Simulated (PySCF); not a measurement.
# r2SCAN/def2-TZVPPD run of HCl (hydrogen chloride)

What is the vertical ionisation energy of HCl (hydrogen chloride) at r2SCAN/def2-TZVPPD? 

The calculation is run with PySCF 2.14.0.

4 further runs of the same task are left out: 4 set aside as unsound or not needed. Runs told in other sessions of the task aren't counted.

**What was measured.**

From NIST CCCBDB; in doubt, as an older value, an estimate or one at odds with other calculations, for the gas: dipole moment 1.08 D.

The runs below are set against these values where they give the same quantity.

### Step 1. The structure to begin with

HCl: 2 atoms, total charge 0, spin state singlet. As SMILES, `Cl`. The coordinates come from a PBE0-D4/def2-TZVP relaxation.

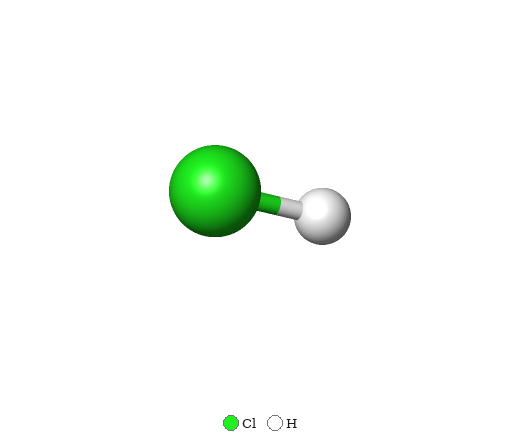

The structure, seen from a chosen angle (chlorine green, hydrogen white).

### Step 2. The energy at r2SCAN/def2-TZVPPD

mol.xyz

```xyz
2

Cl     0.546000    -0.178500     0.280800
H     -0.546000     0.178500    -0.280800
```

input.py

```python
from pyscf import gto, dft

molecule = gto.M(
    atom='mol.xyz',
    basis='def2-tzvppd',
    verbose=4,
    max_memory=1860,
    spin=0,
    charge=0,
)

mf = dft.RKS(molecule, xc='r2scan')
mf.conv_tol = 1e-10
mf.grids.level = 5
mf.kernel()
if not mf.converged:
    mf = mf.newton().run(mf.mo_coeff, mf.mo_occ)

energy = mf.e_tot
print('E(%s) = %.9f' % ('R2SCAN', energy))
```

The run is started by

```bash
$ OMP_NUM_THREADS=1 python input.py
```

The log of the run:

```text
PySCF version 2.14.0

[INPUT] num. atoms = 2
[INPUT] num. electrons = 18
[INPUT] charge = 0
[INPUT] spin (= nelec alpha-beta = 2S) = 0
[INPUT] symmetry False subgroup None
[INPUT] Mole.unit = angstrom
[INPUT] Symbol           X                Y                Z      unit          X                Y                Z       unit  Magmom
[INPUT]  1 Cl     0.546000000000  -0.178500000000   0.280800000000 AA    1.031790464013  -0.337316113235   0.530635095778 Bohr   0.0
[INPUT]  2 H     -0.546000000000   0.178500000000  -0.280800000000 AA   -1.031790464013   0.337316113235  -0.530635095778 Bohr   0.0

nuclear repulsion = 7.03477695309743
number of shells = 24
number of NR pGTOs = 91
number of NR cGTOs = 68
basis = def2-tzvppd
ecp = {}

******** <class 'pyscf.dft.rks.RKS'> ********
method = RKS
initial guess = minao
damping factor = 0
level_shift factor = 0
DIIS = <class 'pyscf.scf.diis.CDIIS'>
diis_start_cycle = 1
diis_space = 8
diis_damp = 0
SCF conv_tol = 1e-10
SCF conv_tol_grad = None
SCF max_cycles = 50
direct_scf = True
direct_scf_tol = 1e-13
XC library pyscf.dft.libxc version 7.0.0
    S. Lehtola, C. Steigemann, M. J.T. Oliveira, and M. A.L. Marques.,  SoftwareX 7, 1–5 (2018)
XC functionals = r2scan
    J. W. Furness, A. D. Kaplan, J. Ning, J. P. Perdew, and J. Sun.,  J. Phys. Chem. Lett. 11, 8208-8215 (2020)
    J. W. Furness, A. D. Kaplan, J. Ning, J. P. Perdew, and J. Sun.,  J. Phys. Chem. Lett. 11, 9248-9248 (2020)
    J. W. Furness, A. D. Kaplan, J. Ning, J. P. Perdew, and J. Sun.,  J. Phys. Chem. Lett. 11, 8208-8215 (2020)
    J. W. Furness, A. D. Kaplan, J. Ning, J. P. Perdew, and J. Sun.,  J. Phys. Chem. Lett. 11, 9248-9248 (2020)
radial grids:
    Treutler-Ahlrichs [JCP 102, 346 (1995); DOI:10.1063/1.469408] (M4) radial grids

becke partition: Becke, JCP 88, 2547 (1988); DOI:10.1063/1.454033
pruning grids: <function nwchem_prune>
grids dens level: 5
symmetrized grids: False
atomic radii adjust function: <function treutler_atomic_radii_adjust>
small_rho_cutoff = 0
Set gradient conv threshold to 1e-05
Initial guess from minao.
tot grids = 66592
init E= -460.749735613745
  HOMO = -0.353569945691348  LUMO = -0.0250633938228795  gap/eV = 8.93912
cycle= 1 E= -460.77797582144  delta_E= -0.0282  |g|= 0.173  |ddm|= 0.729
  HOMO = -0.272544514587754  LUMO = -0.00459788842682229  gap/eV = 7.29120
cycle= 2 E= -460.776523293065  delta_E= 0.00145  |g|= 0.201  |ddm|= 0.327
  HOMO = -0.305732021117366  LUMO = -0.0121944870894026  gap/eV = 7.98756
cycle= 3 E= -460.786830295373  delta_E= -0.0103  |g|= 0.0236  |ddm|= 0.164
  HOMO = -0.30854862982478  LUMO = -0.0135471180547526  gap/eV = 8.02740
cycle= 4 E= -460.786897536486  delta_E= -6.72e-05  |g|= 0.00899  |ddm|= 0.0152
  HOMO = -0.307831341451969  LUMO = -0.0127782513989132  gap/eV = 8.02880
cycle= 5 E= -460.786913038104  delta_E= -1.55e-05  |g|= 0.00157  |ddm|= 0.00573
  HOMO = -0.307945243656881  LUMO = -0.0128890147800185  gap/eV = 8.02889
cycle= 6 E= -460.7869136043  delta_E= -5.66e-07  |g|= 7.01e-05  |ddm|= 0.000965
  HOMO = -0.307949149534019  LUMO = -0.0128802448966425  gap/eV = 8.02923
cycle= 7 E= -460.786913605974  delta_E= -1.67e-09  |g|= 6.74e-06  |ddm|= 8.02e-05
  HOMO = -0.307949996647006  LUMO = -0.0128805154933787  gap/eV = 8.02925
cycle= 8 E= -460.786913605986  delta_E= -1.17e-11  |g|= 3.95e-07  |ddm|= 6.4e-06
  HOMO = -0.30794985981672  LUMO = -0.0128803379189932  gap/eV = 8.02925
Extra cycle  E= -460.786913605989  delta_E= -2.9e-12  |g|= 3.71e-07  |ddm|= 8.06e-07
converged SCF energy = -460.786913605989
E(R2SCAN) = -460.786913606
```

Wall time 5.4 s (1 thread of Arm Neoverse V1, shared host); peak memory 0.34 GiB.

### Step 3. The doublet cation, same level

run.py

```python
from pyscf import gto, dft

system = gto.M(
    atom=[
    ('Cl', (0.546000, -0.178500, 0.280800)),
    ('H', (-0.546000, 0.178500, -0.280800)),
],
    verbose=3,
    basis='def2-tzvppd',
    max_memory=1860,
    charge=1,
    spin=1,
)

mf = dft.UKS(system, xc='r2scan')
mf.grids.level = 5
mf.conv_tol = 1e-10
mf.kernel()
if not mf.converged:
    mf = mf.newton().run(mf.mo_coeff, mf.mo_occ)

etot = mf.e_tot
print(f'total energy: {etot:.8f} hartree')
```

The run is started by

```bash
$ OMP_NUM_THREADS=1 python run.py
```

The log of the run:

```text
WARN: HOMO -0.353569945691345 >= LUMO -0.353569945691347

converged SCF energy = -460.319691094633  <S^2> = 0.75668836  2S+1 = 2.0066772
total energy: -460.31969109 hartree
```

Run time: 11 s. Hardware: 1 thread of Arm Neoverse V1, shared host; peak memory 0.36 GiB.

### Step 4. What came out

At r2SCAN/def2-TZVPPD:

| quantity | value |
| --- | --- |
| singlet HCl: total energy | -460.78691 Eh |
| singlet HCl: dipole moment | 1.12 D |
| singlet HCl: HOMO energy | -8.38 eV |
| singlet HCl: LUMO energy | -0.35 eV |
| singlet HCl: HOMO–LUMO gap | 8.03 eV |
| doublet cation: total energy | -460.31969 Eh |
| doublet cation: HOMO energy (highest over α and β) | -18.19 eV |
| doublet cation: LUMO energy (lowest over α and β) | -16.80 eV |
| doublet cation: ⟨S²⟩ | 0.757 |
| vertical ionisation energy (to the doublet cation) | 12.714 eV |

What this shows: The vertical ionisation energy comes to 12.71 eV (1227 kJ/mol). The negative HOMO energy of the first species, 8.38 eV, lies 4.33 eV below that difference. At r2SCAN/def2-TZVPPD: Experiment gives 1.08 D for the dipole moment (NIST CCCBDB; in doubt, as an older value, an estimate or one at odds with other calculations), so the computed value is 0.04 D (4 %) too high.
